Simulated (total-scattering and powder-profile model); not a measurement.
# Thermal motion in the pair distribution function of Sr₃CaRu₂O₉

Sr₃CaRu₂O₉ (space group P2₁/c, No. 14), with a = 14.052 Å, b = 5.689 Å, c = 9.863 Å and β = 90.1°. G(r) was computed for X-rays from the same positions with three strengths of thermal motion, and cut at Q = 25 Å⁻¹.

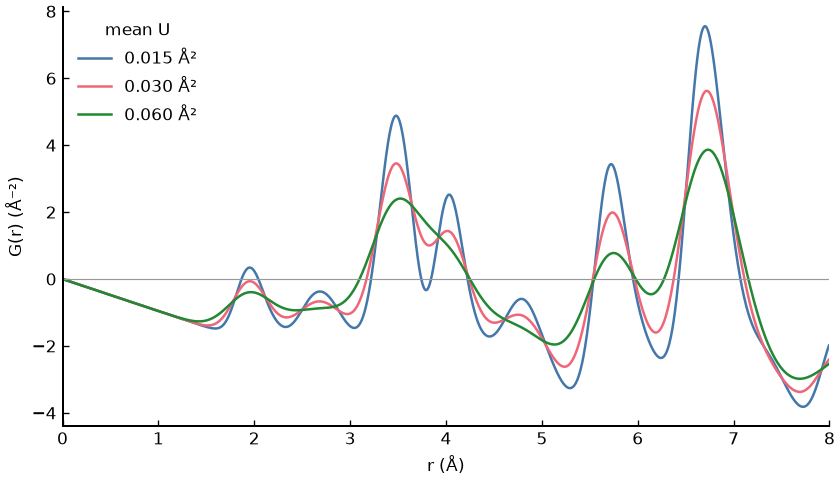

The highest peak shown, at 6.70 Å, sinks from 7.6 to 3.9 Å⁻² as the mean square displacement of the atoms (along one direction) goes from 0.015 to 0.060 Å². A pair's distance spreads by the displacements of both atoms, so its peak has the variance Uᵢ + Uⱼ; the number of pairs, and with it the area, stays. The model lets near neighbours move partly together, which keeps the first peaks sharper than the far ones.
